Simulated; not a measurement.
# TiO2 (Rutile): levels at named points

Aim: the gap, band edges and levels at named points of TiO2 (Rutile).

Computed with an electronic-structure code (DFT PBE+U, scalar-relativistic, plane waves, PAW, unless a step's input says otherwise).

That is the level of the relaxation; later steps name their own.

2 further runs of the same task are left out: 2 set aside as unsound or not needed.

**Measured values to compare with.**

From “Shallow Valence Band of Rutile GeO2 and P-type Doping”, 2020, arxiv:2011.08928, for a bulk crystal of TiO2 at 1.6 K: band gap 3.03 eV (direct).

How close the calculation comes is told below.

**1. The system as given**

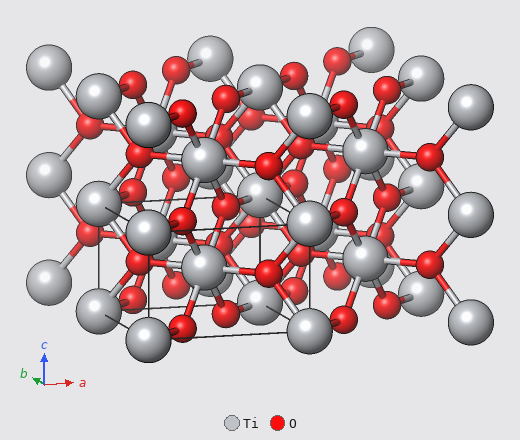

Start, viewed slightly off an axis; titanium light grey, oxygen red. 2×2×2 cells are drawn. Atoms on the faces are drawn again on the opposite ones.

As a file:

```cif
data_structure
_symmetry_space_group_name_H-M 'P 1'
_symmetry_Int_Tables_number 1
_cell_length_a 4.6399
_cell_length_b 4.6399
_cell_length_c 3.0067
_cell_angle_alpha 90.000
_cell_angle_beta 90.000
_cell_angle_gamma 90.000
_cell_volume 64.73
loop_
_atom_site_label
_atom_site_type_symbol
_atom_site_fract_x
_atom_site_fract_y
_atom_site_fract_z
_atom_site_occupancy
Ti1 Ti 0.00000 0.00000 0.00000 1
Ti2 Ti 0.50000 0.50000 0.50000 1
O1 O 0.30567 0.30567 0.00000 1
O2 O 0.19433 0.80567 0.50000 1
O3 O 0.69433 0.69433 0.00000 1
O4 O 0.80567 0.19433 0.50000 1
```

This cell was relaxed beforehand with the same method: volume 10.79 Å³/atom, gap on the mesh 2.26 eV.

**2. Band edges over the whole zone**

File input.yaml:

```yaml
crystal:
  lattice:
    - [4.6399446936, 0.0, 0.0]
    - [0.0, 4.6399446936, 0.0]
    - [0.0, 0.0, 3.0067234922]
  atoms:
    - { symbol: Ti, position: [0.0, 0.0, 0.0] }
    - { symbol: Ti, position: [0.5, 0.5, 0.5] }
    - { symbol: O, position: [0.3056748301, 0.3056748301, 0.0] }
    - { symbol: O, position: [0.1943251699, 0.8056748301, 0.5] }
    - { symbol: O, position: [0.6943251699, 0.6943251699, 0.0] }
    - { symbol: O, position: [0.8056748301, 0.1943251699, 0.5] }
basis:
  ecutwfc: 420
kpoints:
  mp_grid: { grid: [6, 6, 10] }
  band_path: { path: [VBM, CBM], npoints: 2 }
hamiltonian:
  xc: pbe
  hubbard: { sites: [{ species: Ti, l: d, u_eff: 4.0 }] }
scf:
  occupations: { method: gaussian, width: 0.02 }
output:
  forces: true
  stress: true
  eigenvalues: true
```

Launch:

```bash
$ dft run input.yaml --threads 4 --pin off --max-ram 10240MiB --backend cpu --events-out ev --progress --plain --runs-dir out
```

Log:

```text
Warning: RAYON_NUM_THREADS=4 ignored (pool sized by the plan → 4); use --threads N
Ti: projections on atomic orbitals take those of the free atom [Ne] 3s2 3p6 3d2 4s2, of charge +0.00 (hamiltonian.pseudopotentials.projection_atoms); the dataset's partial waves leave at most 4.1e-7 of an orbital's norm unspanned inside its sphere
O: projections on atomic orbitals take those of the free atom [He] 2s2 2p4, of charge +0.00 (hamiltonian.pseudopotentials.projection_atoms); the dataset's partial waves leave at most 1.9e-8 of an orbital's norm unspanned inside its sphere
Engine: dft, x86_64-unknown-linux-gnu
Pseudopotentials: kind: paw
Pseudopotential: Ti, paw, valence charge 12, recommended cutoff 420 eV (normal), Ti.paw
Pseudopotential: O, paw, valence charge 6, recommended cutoff 420 eV (normal), O.paw
Functional definition: PBE
  parameter kappa = 0.804
  parameter beta = 0.06672455060314922
  exchange = pbe_x(kappa = kappa, mu = beta*pi^2/3)
  correlation = pbe_c(beta = beta)
Crystal: 6 atoms, lattice volume = 64.732 Å³
Basis set: ecut = 420 eV, 1243 PW (Γ), exchange–correlation on 64×64×48 points (8 copies of the dense FFT grid, shifted against one another)
Bands: 30, of which v1, the nominal top of the filled ones, is band 24 counted from 1 (23 counted from 0)
Symmetry: 16 space group operations
Space group: P42/mnm (ITA 136), of the structure as read, at distance tolerance 4.0e-5 Å
k-points: 60 of 360
Non-local potential: Ti, projectors of the file, l = 0: 3, l = 1: 2, l = 2: 3, l = 3: 1
Non-local potential: O, projectors of the file, l = 0: 2, l = 1: 2, l = 2: 1
PAW form: soft (Blöchl's): semilocal exchange-correlation on the pseudo side does not see the compensation charge
PAW one-centre angular grid: Ti, 590 points (default); XC on 64 Gauss nodes
PAW one-centre angular grid: O, 110 points (default); XC on 64 Gauss nodes
Initial density: superposition of atomic densities (chi_scale 0.1, normalization cell, long waves of neutral atoms under a Hubbard term (reshape's long-wave potential 0.00 eV rms, cloud 2.26 Å wide))
Initial wavefunctions: pseudopotential atomic-orbital guess
Functional: x = pbe(κ = 0.804, μ = 0.2195149727645171), c = pbe(β = 0.06672455060314922)
SCF iter   1: F=—  HF=-7271.401400 eV  |F-HF|=—  |Δ(HF+E_count)|=         —  Δρ=9.36e-2  dr2=5.99e0  ethr=3.10e-3  ⟨swp⟩=5.4  Hψ=7189  notcnv=0
preconditioner: auto → Resta (q_TF=auto, 2.596 Å⁻¹)  ε∞=7.4  [insulator: Δε(μ)=3.163 eV  Ē_g=10.331 eV  σ=0.020 eV  W_gap=1.00  n_scr=18 (ndim 8)  ℏωp=26.1 eV  f_vac=0.000  D(μ)=0.00/eV (n_scr^D=0)  ε∞_Penn≈7.4]
SCF iter   2: F=—  HF=-7270.727294 eV  |F-HF|=—  |Δ(HF+E_count)|=   6.74e-1  Δρ=5.39e-2  dr2=1.12e0  ethr=3.10e-3  ⟨swp⟩=2.6  Hψ=3588  notcnv=0  defer=93
SCF iter   3: F=—  HF=-7270.676733 eV  |F-HF|=—  |Δ(HF+E_count)|=   5.06e-2  Δρ=2.48e-2  dr2=2.94e-1  ethr=2.34e-3  ⟨swp⟩=2.0  Hψ=2680  notcnv=0  defer=93
SCF iter   4: F=—  HF=-7270.745973 eV  |F-HF|=—  |Δ(HF+E_count)|=   6.92e-2  Δρ=6.46e-3  dr2=2.87e-2  ethr=6.12e-4  ⟨swp⟩=2.2  Hψ=2754  notcnv=0  defer=93
SCF iter   5: F=—  HF=-7270.751725 eV  |F-HF|=—  |Δ(HF+E_count)|=   5.75e-3  Δρ=1.81e-3  dr2=3.36e-3  ethr=5.98e-5  ⟨swp⟩=2.7  Hψ=3025  notcnv=0  defer=92
SCF iter   6: F=—  HF=-7270.753115 eV  |F-HF|=—  |Δ(HF+E_count)|=   1.39e-3  Δρ=7.52e-4  dr2=3.75e-4  ethr=7.00e-6  ⟨swp⟩=2.0  Hψ=2741  notcnv=0  defer=92
SCF iter   7: F=—  HF=-7270.753125 eV  |F-HF|=—  |Δ(HF+E_count)|=   1.01e-5  Δρ=1.49e-4  dr2=1.45e-5  ethr=7.81e-7  ⟨swp⟩=1.9  Hψ=2269  notcnv=0  defer=92
SCF iter   8: F=—  HF=-7270.753133 eV  |F-HF|=—  |Δ(HF+E_count)|=   7.80e-6  Δρ=5.80e-5  dr2=2.38e-6  ethr=3.02e-8  ⟨swp⟩=2.1  Hψ=3092  notcnv=0  defer=92
SCF iter   9: F=-7270.753133 eV  HF=-7270.753133 eV  |F-HF|=2.98e-8  |Δ(HF+E_count)|=   5.40e-9  Δρ=7.00e-6  dr2=3.54e-8  ethr=2.08e-10  ⟨swp⟩=8.3  Hψ=8311  notcnv=0
SCF 1 converged in 9 iterations: F = -7270.753133 eV  dr2 = 3.54e-8
NSCF: frozen V_eff on 40 k-points
NSCF: frozen V_eff on 40 k-points
NSCF: frozen V_eff on 40 k-points
NSCF: frozen V_eff on 40 k-points
NSCF: frozen V_eff on 23 k-points
NSCF: frozen V_eff on 17 k-points
NSCF: frozen V_eff on 10 k-points
NSCF: frozen V_eff on 10 k-points
NSCF: frozen V_eff on 10 k-points
NSCF: frozen V_eff on 3 k-points
SCF converged after 9 iterations
Free energy (F): -7270.753133 eV
Harris-Foulkes:  -7270.753133 eV  (|F-HF|=2.98e-8)
Internal energy: -7270.753133 eV  (E = F + TS)
E sigma→0 (E₀):  -7270.753133 eV
Fermi energy:    10.115965 eV
--- Per-component energies (eV) ---
  E_band       = -416.088545
  E_kinetic    = 1242.543256
  E_local      = -3133.208692  (includes V_loc(G=0)·N_el)
  E_nonlocal   = 193.298712
  E_hartree    = 1186.341093
  E_xc         = -492.416728
  E_vxc        = -623.512907  (∫ρ·V_xc dr)
  E_hubbard    = 6.293786  (on-site DFT+U / exact-exchange correction)
  E_vhub       = 4.359691  (the Hubbard potential's part of the band-sum identity)
  E_paw        = -2719.775526  (= ΣΔE_a)
  E_vpaw       = -472.264240  (= ΣTr[D̂ρ^β])
  E_aug_tail   = 0.010300  (compensation charges beyond the density's cutoff)
  E_ewald      = -3553.839335
  E_smearing   = -0.000000  (= −TS)
  E_closure    = -0.000000  (closes the sum)
  Σ components = -7270.753133   (vs F -7270.753133, Δ=0.00e0)
--- Forces (eV/Å), atoms counted from 1 ---
  atom   1  Ti     0.00000000    -0.00000000     0.00000000
  atom   2  Ti     0.00000000     0.00000000     0.00000000
  atom   3  O     -0.00237059    -0.00237059     0.00000000
  atom   4  O      0.00237059    -0.00237059     0.00000000
  atom   5  O      0.00237059     0.00237059     0.00000000
  atom   6  O     -0.00237059     0.00237059     0.00000000
  max |Σ_I F_I| component: 8.67e-19 eV/Å
--- Stress (GPa, compression-positive) ---
        0.032818       0.000000       0.000000
        0.000000       0.032818       0.000000
        0.000000       0.000000      -0.044414
  P = ⅓ Tr σ = 0.0071 GPa (0.071 kbar)
--- Band table (eV; the first three rows and the last of 60) ---
  k-point 0: bands = ["-49.1161", "-49.1007", "-25.3456", "-25.3456", "-25.2140", "-25.2140", "-25.1762", "-25.1483", "-9.1931", "-7.9337", "-7.3871", "-7.3871", "3.3525", "3.8436", "4.5207", "5.1917", "5.1917", "6.3718", "6.3718", "6.8536", "8.1544", "8.4892", "8.4892", "8.9839", "11.2839", "11.4905", "11.7182", "11.7455", "11.7455", "12.9228"]
  k-point 1: bands = ["-49.1131", "-49.0988", "-25.3366", "-25.3366", "-25.2127", "-25.2127", "-25.2096", "-25.1840", "-9.0982", "-7.8865", "-7.4198", "-7.4198", "3.4770", "3.9355", "4.6248", "5.0834", "5.0834", "6.5777", "6.5784", "6.5784", "7.7748", "8.3158", "8.3158", "8.9272", "11.4932", "11.5541", "11.6660", "11.8426", "11.8426", "13.0819"]
  k-point 2: bands = ["-49.1045", "-49.0934", "-25.3127", "-25.3127", "-25.2965", "-25.2769", "-25.2098", "-25.2098", "-8.8361", "-7.7725", "-7.5075", "-7.5075", "3.8202", "4.1740", "4.9327", "4.9665", "4.9665", "5.9472", "6.9578", "6.9587", "6.9587", "7.8546", "7.8546", "8.7112", "11.5811", "11.6856", "11.9056", "12.0941", "12.0941", "13.1208"]
  k-point 59: bands = ["-49.0766", "-49.0766", "-25.5185", "-25.5185", "-25.2288", "-25.2288", "-25.2267", "-25.2267", "-7.8259", "-7.8259", "-7.6818", "-7.6818", "4.3371", "4.3371", "4.5056", "4.5056", "5.4793", "5.4793", "6.2004", "6.2004", "7.8070", "7.8070", "8.2540", "8.2540", "11.8583", "11.8583", "12.2892", "12.2892", "12.4674", "12.4674"]
Occupation matrices written to <dir>
```

Wall time 14 s (4 threads of Intel Xeon at 2.50GHz (Skylake/Cascade Lake), shared host); peak memory 0.52 GiB.

**3. Levels with PBE+U on the hybrid's mesh**

input.yaml: that of step 2 with these lines changed.

```diff
@@ -15,4 +15,12 @@
 kpoints:
-  mp_grid: { grid: [6, 6, 10] }
-  band_path: { path: [VBM, CBM], npoints: 2 }
+  mp_grid: { grid: [4, 4, 6] }
+  band_path:
+    path:
+      - [0.0, 0.0, 0.0]
+      - [0.0, 0.5, 0.0]
+      - [0.5, 0.5, 0.0]
+      - [0.0, 0.0, 0.5]
+      - [0.0, 0.5, 0.5]
+      - [0.5, 0.5, 0.5]
+    npoints: 1
 hamiltonian:
@@ -22,2 +30,3 @@
   occupations: { method: gaussian, width: 0.02 }
+  n_extra_bands: 6
 output:
```

Launch:

```bash
$ dft run input.yaml --threads 4 --pin off --max-ram 10240MiB --backend cpu --events-out ev --progress --plain --runs-dir out
```

Log:

```text
Warning: RAYON_NUM_THREADS=4 ignored (pool sized by the plan → 4); use --threads N
Ti: projections on atomic orbitals take those of the free atom [Ne] 3s2 3p6 3d2 4s2, of charge +0.00 (hamiltonian.pseudopotentials.projection_atoms); the dataset's partial waves leave at most 4.1e-7 of an orbital's norm unspanned inside its sphere
O: projections on atomic orbitals take those of the free atom [He] 2s2 2p4, of charge +0.00 (hamiltonian.pseudopotentials.projection_atoms); the dataset's partial waves leave at most 1.9e-8 of an orbital's norm unspanned inside its sphere
scf.n_extra_bands = 6 over 24 filled bands (N_el = 48.0): the run solves 30 bands
[... 9 set-up lines as earlier in the session ...]
Crystal: 6 atoms, lattice volume = 64.732 Å³
Basis set: ecut = 420 eV, 1243 PW (Γ), exchange–correlation on 64×64×48 points (8 copies of the dense FFT grid, shifted against one another)
Bands: 30, of which v1, the nominal top of the filled ones, is band 24 counted from 1 (23 counted from 0)
[... 2 set-up lines as earlier in the session ...]
k-points: 24 of 96
[... 8 set-up lines as earlier in the session ...]
SCF iter   1: F=—  HF=-7271.400900 eV  |F-HF|=—  |Δ(HF+E_count)|=         —  Δρ=9.36e-2  dr2=5.99e0  ethr=3.10e-3  ⟨swp⟩=5.3  Hψ=2862  notcnv=0
preconditioner: auto → Resta (q_TF=auto, 2.596 Å⁻¹)  ε∞=7.4  [insulator: Δε(μ)=3.163 eV  Ē_g=10.331 eV  σ=0.020 eV  W_gap=1.00  n_scr=18 (ndim 8)  ℏωp=26.1 eV  f_vac=0.000  D(μ)=0.00/eV (n_scr^D=0)  ε∞_Penn≈7.4]
SCF iter   2: F=—  HF=-7270.726290 eV  |F-HF|=—  |Δ(HF+E_count)|=   6.75e-1  Δρ=5.39e-2  dr2=1.12e0  ethr=3.10e-3  ⟨swp⟩=2.6  Hψ=1433  notcnv=0  defer=37
SCF iter   3: F=—  HF=-7270.675836 eV  |F-HF|=—  |Δ(HF+E_count)|=   5.05e-2  Δρ=2.48e-2  dr2=2.93e-1  ethr=2.34e-3  ⟨swp⟩=2.0  Hψ=1074  notcnv=0  defer=37
SCF iter   4: F=—  HF=-7270.745093 eV  |F-HF|=—  |Δ(HF+E_count)|=   6.93e-2  Δρ=6.43e-3  dr2=2.85e-2  ethr=6.11e-4  ⟨swp⟩=2.1  Hψ=1087  notcnv=0  defer=37
SCF iter   5: F=—  HF=-7270.750898 eV  |F-HF|=—  |Δ(HF+E_count)|=   5.81e-3  Δρ=1.81e-3  dr2=3.36e-3  ethr=5.94e-5  ⟨swp⟩=2.7  Hψ=1206  notcnv=0  defer=36
SCF iter   6: F=—  HF=-7270.752294 eV  |F-HF|=—  |Δ(HF+E_count)|=   1.40e-3  Δρ=7.61e-4  dr2=3.84e-4  ethr=7.00e-6  ⟨swp⟩=2.1  Hψ=1145  notcnv=0  defer=37
SCF iter   7: F=—  HF=-7270.752295 eV  |F-HF|=—  |Δ(HF+E_count)|=   5.66e-7  Δρ=1.45e-4  dr2=1.39e-5  ethr=8.00e-7  ⟨swp⟩=1.9  Hψ=903  notcnv=0  defer=37
SCF iter   8: F=—  HF=-7270.752307 eV  |F-HF|=—  |Δ(HF+E_count)|=   1.28e-5  Δρ=5.62e-5  dr2=2.24e-6  ethr=2.89e-8  ⟨swp⟩=2.0  Hψ=1223  notcnv=0  defer=37
SCF iter   9: F=-7270.752307 eV  HF=-7270.752307 eV  |F-HF|=2.43e-8  |Δ(HF+E_count)|=   4.35e-8  Δρ=7.40e-6  dr2=3.84e-8  ethr=2.08e-10  ⟨swp⟩=8.1  Hψ=3258  notcnv=0
SCF 1 converged in 9 iterations: F = -7270.752307 eV  dr2 = 3.84e-8
NSCF: frozen V_eff on 6 k-points
SCF converged after 9 iterations
Free energy (F): -7270.752307 eV
Harris-Foulkes:  -7270.752307 eV  (|F-HF|=2.43e-8)
Internal energy: -7270.752307 eV  (E = F + TS)
E sigma→0 (E₀):  -7270.752307 eV
Fermi energy:    10.116109 eV
--- Per-component energies (eV) ---
  E_band       = -416.088165
  E_kinetic    = 1242.552992
  E_local      = -3133.208559  (includes V_loc(G=0)·N_el)
  E_nonlocal   = 193.291209
  E_hartree    = 1186.340482
  E_xc         = -492.419008
  E_vxc        = -623.515810  (∫ρ·V_xc dr)
  E_hubbard    = 6.293486  (on-site DFT+U / exact-exchange correction)
  E_vhub       = 4.359468  (the Hubbard potential's part of the band-sum identity)
  E_paw        = -2719.773874  (= ΣΔE_a)
  E_vpaw       = -472.262562  (= ΣTr[D̂ρ^β])
  E_aug_tail   = 0.010300  (compensation charges beyond the density's cutoff)
  E_ewald      = -3553.839335
  E_smearing   = -0.000000  (= −TS)
  E_closure    = 0.000000  (closes the sum)
  Σ components = -7270.752307   (vs F -7270.752307, Δ=0.00e0)
--- Forces (eV/Å), atoms counted from 1 ---
  atom   1  Ti     0.00000000    -0.00000000     0.00000000
  atom   2  Ti     0.00000000     0.00000000     0.00000000
  atom   3  O     -0.00242759    -0.00242759     0.00000000
  atom   4  O      0.00242759    -0.00242759     0.00000000
  atom   5  O      0.00242759     0.00242759     0.00000000
  atom   6  O     -0.00242759     0.00242759     0.00000000
  max |Σ_I F_I| component: 4.34e-19 eV/Å
--- Stress (GPa, compression-positive) ---
        0.026274       0.000000       0.000000
        0.000000       0.026274       0.000000
        0.000000       0.000000      -0.035853
  P = ⅓ Tr σ = 0.0056 GPa (0.056 kbar)
--- Band table (eV; the first three rows and the last of 24) ---
  k-point 0: bands = ["-49.1164", "-49.1010", "-25.3459", "-25.3459", "-25.2144", "-25.2144", "-25.1764", "-25.1486", "-9.1929", "-7.9335", "-7.3869", "-7.3869", "3.3527", "3.8438", "4.5208", "5.1918", "5.1918", "6.3720", "6.3720", "6.8538", "8.1546", "8.4894", "8.4894", "8.9841", "11.2841", "11.4906", "11.7179", "11.7451", "11.7451", "12.9228"]
  k-point 1: bands = ["-49.1083", "-49.0959", "-25.3223", "-25.3223", "-25.2636", "-25.2417", "-25.2111", "-25.2111", "-8.9387", "-7.8139", "-7.4735", "-7.4735", "3.6864", "4.0838", "4.8084", "4.9909", "4.9909", "6.1748", "6.8326", "6.8326", "7.2485", "8.0328", "8.0328", "8.8068", "11.6035", "11.6383", "11.7632", "11.9980", "11.9980", "13.1915"]
  k-point 2: bands = ["-49.0885", "-49.0832", "-25.4359", "-25.4264", "-25.2707", "-25.2707", "-25.2096", "-25.2096", "-8.3400", "-7.6537", "-7.6537", "-7.6453", "4.4204", "4.5149", "5.0868", "5.0868", "5.1563", "5.6286", "5.9042", "6.9775", "6.9775", "7.3809", "7.3809", "8.0572", "11.6539", "11.9280", "12.4015", "12.4949", "12.4949", "12.7321"]
  k-point 23: bands = ["-49.0769", "-49.0769", "-25.5187", "-25.5187", "-25.2292", "-25.2292", "-25.2270", "-25.2270", "-7.8258", "-7.8258", "-7.6816", "-7.6816", "4.3372", "4.3372", "4.5057", "4.5057", "5.4795", "5.4795", "6.2005", "6.2005", "7.8071", "7.8071", "8.2542", "8.2542", "11.8580", "11.8580", "12.2889", "12.2889", "12.4675", "12.4675"]
Occupation matrices written to <dir>
```

Wall time 3.7 s (4 threads of Intel Xeon at 2.50GHz (Skylake/Cascade Lake), shared host); peak memory 0.43 GiB.

Levels at named points, in eV from the top of the last band filled by count:

```
point  band 22  band 23  band 24  band 25  band 26  band 27
    Γ    -0.49    -0.49     0.00     2.30     2.51     2.73
    X    -1.69    -0.75    -0.75     2.84     2.84     3.22
    M    -1.45    -1.13    -1.13     2.26     2.26     2.78
    Z    -2.16    -1.46    -1.46     3.14     3.14     3.42
    R    -1.92    -1.04    -1.04     2.31     2.31     3.45
    A    -1.18    -0.73    -0.73     2.87     2.87     3.30
```

(Part 1 of 2 ends here.)
